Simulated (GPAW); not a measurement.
# Light absorbed by a sheet of BiSb

A sheet of BiSb, a = 4.293 Å in the plane. Its cell was built from a single layer of SbAs, with all As replaced by Bi. The run used revPBE in GPAW, with local fields in the random-phase approximation (RPA), on a mesh of 18 × 18 × 1 k-points, with Lorentzian lines of 0.20 eV full width, widened afterwards by a Gaussian of 0.28 eV to dampen the ripples of the k-mesh. The curve is for a free sheet in a vacuum, with light falling on it at a right angle.

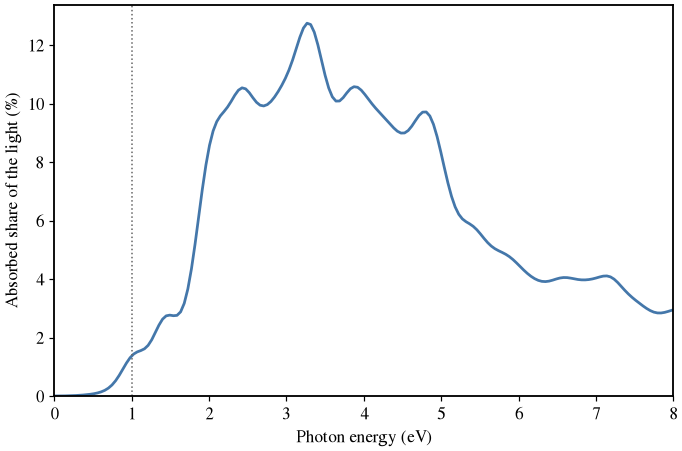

The dotted line marks the smallest vertical gap on the mesh, 1.00 eV. In the range drawn absorption is strongest at 3.3 eV, where the sheet takes up 12.7 % of the light. The first maximum lies at 2.4 eV with 10.5 %. At 2 eV it absorbs 8.5 %.

Small bumps, above all near the onset, can be left over from the k-mesh. The attraction between electron and hole, which binds excitons especially strongly in sheets, is left out. revPBE as a rule gives too small a gap, while the missing spin–orbit coupling, sizeable for Bi and Sb, as a rule widens it. Whether the sheet is stable in this form isn't tested.

Unless a measurement is named, the values are calculated.

Measured cost of this study's runs, whether or not they are used above (GPAW, revPBE, BiSb, 2 atoms, cutoff 500 eV), all on 1 thread of Arm Neoverse V2, shared host:

| run | k-mesh | local-field cutoff | wall time |
| --- | --- | --- | --- |
| SCF | 6×6×1 | – | 16 s |
| states at fixed density | 18×18×1 | – | 5.2 min |
| dielectric function | 18×18×1 | 80 eV | 2 min |

Each time is that of one step. Some steps read the files of earlier runs, which need not all be listed here.
